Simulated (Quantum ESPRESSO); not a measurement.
# Magnetic state of CrTe from several starts, part 2 of 3

Wanted: the moments of CrTe and the energy of each order that was tried.

Quantum ESPRESSO 7.5; PBEsol with U = 3.5 eV on Cr d (ortho-atomic projectors); plane waves with GBRV 1.5 PBEsol potentials, no spin-orbit coupling.

So far, absolute magnetization (μB): step 2 (run 1, typed as ferro ++) 8.97.

### 3. Start 2: antiferro +−

pw.in

```
&CONTROL
  calculation = 'scf'
  prefix = 'pwscf'
  outdir = './tmp'
  pseudo_dir = './pseudo'
  disk_io = 'nowf'
/
&SYSTEM
  ibrav = 0
  nat = 4
  ntyp = 3
  ecutwfc = 40
  ecutrho = 280
  nbnd = 28
  occupations = 'smearing'
  smearing = 'fd'
  degauss = 0.00367493
  nspin = 2
  starting_magnetization(1) = 0.2143
  starting_magnetization(2) = -0.2143
  starting_magnetization(3) = 0
/
&ELECTRONS
  conv_thr = 8d-09
  electron_maxstep = 150
  mixing_beta = 0.3
/
ATOMIC_SPECIES
Cr1    51.9961 cr_pbesol_v1.5.uspp.F.UPF
Cr2    51.9961 cr_pbesol_v1.5.uspp.F.UPF
Te    127.6000 te_pbesol_v1.uspp.F.UPF
CELL_PARAMETERS angstrom
   3.9810000000    0.0000000000    0.0000000000
  -1.9905000000    3.4476471325    0.0000000000
   0.0000000000    0.0000000000    6.2110000000
ATOMIC_POSITIONS crystal
Cr1     0.0000000000    0.0000000000    0.0000000000
Cr2     0.0000000000    0.0000000000    0.5000000000
Te      0.3333333333    0.6666666667    0.2500000000
Te      0.6666666667    0.3333333333    0.7500000000
K_POINTS automatic
6 6 6 0 0 0
HUBBARD {ortho-atomic}
U Cr1-3d 3.5000
U Cr2-3d 3.5000
```

Command:

```console
OMP_NUM_THREADS=1 mpirun -n 4 pw.x -nk 4 -in pw.in > pw.out
```

What it wrote:

```text
[banner, memory and clock lines left out]
Program PWSCF v.7.5 starts

     Message from routine setup:
     using ibrav=0 with symmetry is DISCOURAGED, use correct ibrav instead

     bravais-lattice index     =            0
     lattice parameter (alat)  =       7.5230  a.u.
     unit-cell volume          =     575.2718 (a.u.)^3
     number of atoms/cell      =            4
     number of atomic types    =            3
     number of electrons       =        40.00
     number of Kohn-Sham states=           28
     kinetic-energy cutoff     =      40.0000  Ry
     charge density cutoff     =     280.0000  Ry
     scf convergence threshold =      8.0E-09
     mixing beta               =       0.3000
     number of iterations used =            8  plain     mixing
     Exchange-correlation= SLA  PW   PSX  PSC
                           (   1   4  10   8   0   0   0)
     Hubbard projectors: ortho-atomic
     Hubbard parameters of DFT+U (Dudarev formulation) in eV:
     U(Cr1-3d) =  3.5000
     U(Cr2-3d) =  3.5000

     Internal variables: lda_plus_u =T, lda_plus_u_kind = 0

     Internal variables: orbital_resolved =F, hub_pot_fix =F, apply_U = F

     celldm(1)=   7.523000  celldm(2)=   0.000000  celldm(3)=   0.000000
     celldm(4)=   0.000000  celldm(5)=   0.000000  celldm(6)=   0.000000

     crystal axes: (cart. coord. in units of alat)
               a(1) = (   1.000000   0.000000   0.000000 )
               a(2) = (  -0.500000   0.866025   0.000000 )
               a(3) = (   0.000000   0.000000   1.560161 )

     reciprocal axes: (cart. coord. in units 2 pi/alat)
               b(1) = (  1.000000  0.577350 -0.000000 )
               b(2) = (  0.000000  1.154701  0.000000 )
               b(3) = (  0.000000 -0.000000  0.640960 )

     PseudoPot. # 1 for Cr read from file:
     cr_pbesol_v1.5.uspp.F.UPF
     Pseudo is Ultrasoft + core correction, Zval = 14.0

     PseudoPot. # 2 for Cr read from file:
     cr_pbesol_v1.5.uspp.F.UPF
     Pseudo is Ultrasoft + core correction, Zval = 14.0

     PseudoPot. # 3 for Te read from file:
     te_pbesol_v1.uspp.F.UPF
     Pseudo is Ultrasoft + core correction, Zval =  6.0

     atomic species   valence    mass     pseudopotential
     Cr1              14.00    51.99610     Cr( 1.00)
     Cr2              14.00    51.99610     Cr( 1.00)
     Te                6.00   127.60000     Te( 1.00)

     Starting magnetic structure
     atomic species   magnetization
     Cr1             0.214
     Cr2            -0.214
     Te              0.000

     12 Sym. Ops., with inversion, found

   Cartesian axes

     site n.     atom                  positions (alat units)
         1        Cr1    tau(   1) = (   0.0000000   0.0000000   0.0000000  )
         2        Cr2    tau(   2) = (   0.0000000   0.0000000   0.7800804  )
         3        Te     tau(   3) = (  -0.0000000   0.5773503   0.3900402  )
         4        Te     tau(   4) = (   0.5000000   0.2886751   1.1701206  )

     number of k points=    34  Fermi-Dirac smearing, width (Ry)=  0.0037
                       cart. coord. in units 2pi/alat
        k(    1) = (   0.0000000   0.0000000   0.0000000), wk =   0.0046296
        k(    2) = (   0.0000000   0.0000000   0.1068266), wk =   0.0092593
        k(    3) = (   0.0000000   0.0000000   0.2136532), wk =   0.0092593
        k(    4) = (   0.0000000   0.0000000  -0.3204798), wk =   0.0046296
        k(    5) = (   0.0000000   0.1924501   0.0000000), wk =   0.0277778
        [... 29 further k-points ...]

     Dense  grid:    45405 G-vectors     FFT dimensions: (  45,  45,  64)

     Smooth grid:    19643 G-vectors     FFT dimensions: (  32,  32,  48)

     Check: negative core charge=   -0.000002
     Generating pointlists ...
     new r_m :   0.2874 (alat units)  2.1622 (a.u.) for type    1
     new r_m :   0.2874 (alat units)  2.1622 (a.u.) for type    2
     new r_m :   0.2874 (alat units)  2.1622 (a.u.) for type    3

     Initial potential from superposition of free atoms

     starting charge      37.9996, renormalised to      40.0000

     negative rho (up, down):  1.353E-03 1.353E-03

     STARTING HUBBARD OCCUPATIONS:

     =================== HUBBARD OCCUPATIONS ===================
     ------------------------ ATOM    1 ------------------------
     Tr[ns(  1)] (up, down, total) =   3.40000  0.00000  3.40000
     Atomic magnetic moment for atom   1 =   3.40000
     [... lines left out ...]
     ------------------------ ATOM    2 ------------------------
     Tr[ns(  2)] (up, down, total) =   0.00000  3.40000  3.40000
     Atomic magnetic moment for atom   2 =  -3.40000
     [... lines left out ...]
     Number of occupied Hubbard levels =    6.8000

     Atomic wfc used for Hubbard projectors are orthogonalized

     Starting wfcs are   28 randomized atomic wfcs

     Self-consistent Calculation

     iteration #  1     ecut=    40.00 Ry     beta= 0.30
     Davidson diagonalization with overlap
     ethr =  1.00E-02,  avg # of iterations =  5.4

     =================== HUBBARD OCCUPATIONS ===================
     ------------------------ ATOM    1 ------------------------
     Tr[ns(  1)] (up, down, total) =   3.61048  0.33175  3.94223
     Atomic magnetic moment for atom   1 =   3.27872
     [... lines left out ...]
     ------------------------ ATOM    2 ------------------------
     Tr[ns(  2)] (up, down, total) =   0.33150  3.61033  3.94182
     Atomic magnetic moment for atom   2 =  -3.27883
     [... lines left out ...]
     Number of occupied Hubbard levels =    7.8841

     negative rho (up, down):  1.475E-03 1.475E-03

     total energy              =    -402.88913819 Ry
     estimated scf accuracy    <       1.70897327 Ry

     total magnetization       =    -0.00 Bohr mag/cell
     absolute magnetization    =     6.75 Bohr mag/cell

     iteration #  2     ecut=    40.00 Ry     beta= 0.30
     Davidson diagonalization with overlap
     ethr =  4.27E-03,  avg # of iterations =  2.2

     negative rho (up, down):  1.338E-03 1.338E-03

     total energy              =    -403.32133142 Ry
     estimated scf accuracy    <       0.26891752 Ry

     total magnetization       =    -0.00 Bohr mag/cell
     absolute magnetization    =     8.18 Bohr mag/cell

     [... further iterations left out ...]

     iteration # 14     ecut=    40.00 Ry     beta= 0.30
     Davidson diagonalization with overlap
     ethr =  2.93E-11,  avg # of iterations =  4.1

     negative rho (up, down):  5.178E-03 5.178E-03

     total energy              =    -403.38405829 Ry
     estimated scf accuracy    <          9.4E-09 Ry

     total magnetization       =    -0.00 Bohr mag/cell
     absolute magnetization    =     8.52 Bohr mag/cell

     iteration # 15     ecut=    40.00 Ry     beta= 0.30
     Davidson diagonalization with overlap
     ethr =  2.34E-11,  avg # of iterations =  2.1

     negative rho (up, down):  5.178E-03 5.178E-03

     Magnetic moment per site  (integrated on atomic sphere of radius R)
     atom   1 (R=0.287)  charge= 12.6272  magn=  3.8065
     atom   2 (R=0.287)  charge= 12.6272  magn= -3.8065
     atom   3 (R=0.287)  charge=  3.4384  magn= -0.0000
     atom   4 (R=0.287)  charge=  3.4384  magn= -0.0000

     End of self-consistent calculation

     =================== HUBBARD OCCUPATIONS ===================
     ------------------------ ATOM    1 ------------------------
     Tr[ns(  1)] (up, down, total) =   4.38353  0.27775  4.66128
     Atomic magnetic moment for atom   1 =   4.10577
     [... lines left out ...]
     ------------------------ ATOM    2 ------------------------
     Tr[ns(  2)] (up, down, total) =   0.27774  4.38355  4.66128
     Atomic magnetic moment for atom   2 =  -4.10581
     [... lines left out ...]
     Number of occupied Hubbard levels =    9.3226

     [... lines left out ...]
     the Fermi energy is    10.7158 ev

!    total energy              =    -403.38405829 Ry
     estimated scf accuracy    <          8.7E-10 Ry
     smearing contrib. (-TS)   =      -0.00200227 Ry
     internal energy E=F+TS    =    -403.38205603 Ry

     The total energy is F=E-TS. E is the sum of the following terms:
     one-electron contribution =    -221.12110685 Ry
     hartree contribution      =     126.37419137 Ry
     xc contribution           =     -73.97106688 Ry
     ewald contribution        =    -234.85746225 Ry
     Hubbard energy            =       0.19338858 Ry

     total magnetization       =    -0.00 Bohr mag/cell
     absolute magnetization    =     8.52 Bohr mag/cell

     convergence has been achieved in  15 iterations
```

It took 27 s on 4 MPI ranks of Arm Neoverse V2, shared host; peak memory 0.6 GiB.

Spin moment in the atom's sphere by atom:

```tsv
atom	spin moment in the atom's sphere (μB)
Cr1	3.81
Cr2	-3.81
Te3	0.00
Te4	0.00
```

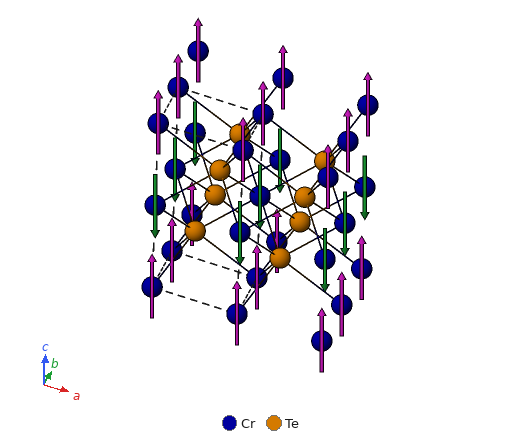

Spin moment in the atom's sphere as arrows, the longest 3.81 μB. Up and down stand for the sign. Arrows give size and sign along the axis of quantisation, drawn up and down the page. The two directions have two colours. Bonds to atoms that aren't drawn are left out. 2×2×1 cells are drawn. Some periodic images of atoms are drawn too.

Numbers from this step:

| Item | Value |
| --- | --- |
| smearing term TS | 0.02724 eV |
| magnetization | 0 μB |
| absolute magnetization | 8.521 μB |
| final state | antiferromagnetic |

### 4. Run 3, typed as antiferro q=(0,0,1/2) +−+−

The cell is doubled to 8 atoms to hold this order. The wavevector q is in fractions of the reciprocal vectors of the crystal's primitive cell, as the cells of these inputs are built from it; moments change sign between cells as cos(2π q·R).

Edit pw.in of step 3 so:

```diff
@@ -9,3 +9,3 @@
   ibrav = 0
-  nat = 4
+  nat = 8
   ntyp = 3
@@ -13,3 +13,3 @@
   ecutrho = 280
-  nbnd = 28
+  nbnd = 52
   occupations = 'smearing'
@@ -23,3 +23,3 @@
 &ELECTRONS
-  conv_thr = 8d-09
+  conv_thr = 1.6d-08
   electron_maxstep = 150
@@ -34,3 +34,3 @@
   -1.9905000000    3.4476471325    0.0000000000
-   0.0000000000    0.0000000000    6.2110000000
+   0.0000000000    0.0000000000   12.4220000000
 ATOMIC_POSITIONS crystal
@@ -38,6 +38,10 @@
 Cr2     0.0000000000    0.0000000000    0.5000000000
-Te      0.3333333333    0.6666666667    0.2500000000
-Te      0.6666666667    0.3333333333    0.7500000000
+Cr1     0.0000000000    0.0000000000    0.2500000000
+Cr2     0.0000000000    0.0000000000    0.7500000000
+Te      0.3333333333    0.6666666667    0.1250000000
+Te      0.3333333333    0.6666666667    0.6250000000
+Te      0.6666666667    0.3333333333    0.3750000000
+Te      0.6666666667    0.3333333333    0.8750000000
 K_POINTS automatic
-6 6 6 0 0 0
+6 6 3 0 0 0
 HUBBARD {ortho-atomic}
```

What it wrote:

```text
     [... lines left out ...]
Program PWSCF v.7.5 starts
     [... lines left out ...]
     number of atoms/cell      =            8
     [... lines left out ...]
     number of electrons       =        80.00
     number of Kohn-Sham states=           52
     kinetic-energy cutoff     =      40.0000  Ry
     charge density cutoff     =     280.0000  Ry
     scf convergence threshold =      1.6E-08
     [... lines left out ...]
     12 Sym. Ops. (no inversion) found ( 6 have fractional translation)
     [... lines left out ...]
     number of k points=    14  Fermi-Dirac smearing, width (Ry)=  0.0037
     [... lines left out ...]
     iteration # 15     ecut=    40.00 Ry     beta= 0.30
     [... lines left out ...]
     Magnetic moment per site  (integrated on atomic sphere of radius R)
     atom   1 (R=0.287)  charge= 12.6337  magn=  3.8351
     atom   2 (R=0.287)  charge= 12.6337  magn= -3.8351
     atom   3 (R=0.287)  charge= 12.6337  magn=  3.8351
     atom   4 (R=0.287)  charge= 12.6337  magn= -3.8351
     atom   5 (R=0.287)  charge=  3.4409  magn= -0.1824
     atom   6 (R=0.287)  charge=  3.4409  magn=  0.1824
     atom   7 (R=0.287)  charge=  3.4606  magn=  0.0000
     atom   8 (R=0.287)  charge=  3.4606  magn=  0.0000
     [... lines left out ...]
     Tr[ns(  1)] (up, down, total) =   4.40505  0.26266  4.66771
     [... lines left out ...]
     Tr[ns(  2)] (up, down, total) =   0.26267  4.40506  4.66772
     [... lines left out ...]
     Tr[ns(  3)] (up, down, total) =   4.40505  0.26266  4.66771
     [... lines left out ...]
     Tr[ns(  4)] (up, down, total) =   0.26267  4.40506  4.66772
     [... lines left out ...]
     the Fermi energy is    10.9003 ev
!    total energy              =    -806.80067160 Ry
     estimated scf accuracy    <          2.8E-09 Ry
     smearing contrib. (-TS)   =      -0.00153114 Ry
     [... lines left out ...]
     total magnetization       =    -0.00 Bohr mag/cell
     absolute magnetization    =    17.52 Bohr mag/cell
     convergence has been achieved in  15 iterations
```

It took 59 s on 4 MPI ranks; peak memory 1.1 GiB; 3.9 min of CPU time.

Spin moment in the atom's sphere by atom:

```tsv
atom	spin moment in the atom's sphere (μB)
Cr1	3.84
Cr2	-3.84
Cr3	3.84
Cr4	-3.84
Te5	-0.18
Te6	0.18
Te7	0.00
Te8	0.00
```

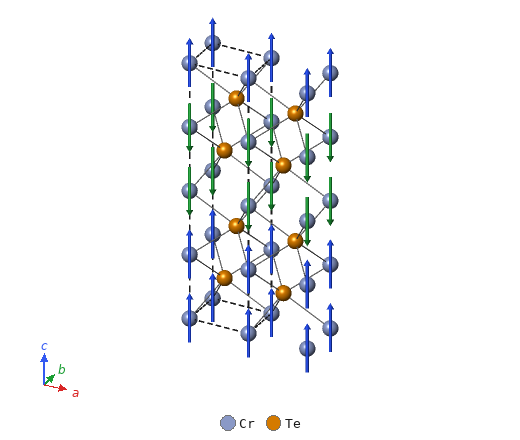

Spin moment in the atom's sphere as arrows, the longest 3.84 μB. Up and down stand for the sign. Arrows give size and sign along the axis of quantisation, drawn up and down the page. The two directions have two colours. Bonds to atoms that aren't drawn are left out. 2×1×1 cells are drawn. Some periodic images of atoms are drawn too.

Numbers from this step:

| Property | Result |
| --- | --- |
| smearing term TS | 0.02083 eV |
| magnetization | 0 μB |
| absolute magnetization | 17.52 μB |
| final state | antiferromagnetic |

### 5. Ranking

An order is kept where moments of 0.15 μB or more survive with the typed signs; meshes match where a doubled cell samples the same k points as the first cell.

Orders:

```tsv
start	final state	typed order kept	energy over the lowest (meV a seeded atom)	largest site moment (μB)	net moment (μB a cell of the first run)	mesh matched	CPU time (s)
ferro ++	ferromagnetic	yes	0	3.865	8	yes	80.49
antiferro +-	antiferromagnetic	yes	225.2	3.807	0	yes	108.2
antiferro q=(0,0,1/2) +-+-	antiferromagnetic	yes	114.4	3.835	0	yes	236.3
```

(Continued in part 3 of 3.)

[Logs and program files are shortened in this print: banners, set-up blocks, solver, clock and traceback lines can be left out without a mark of their own.]

[Logs are printed without paths, hosts, clocks, repeated set-up lines and the standing remarks that a program may print on its own settings, such as how far it seeks lower states.]

[Hosts, paths, dates, database ids (printed as entryN), source tags and the programs' standing remarks are cut or masked in the printed files.]

[Where a cell is said to come from a database of computed structures, the database is the Materials Project.]
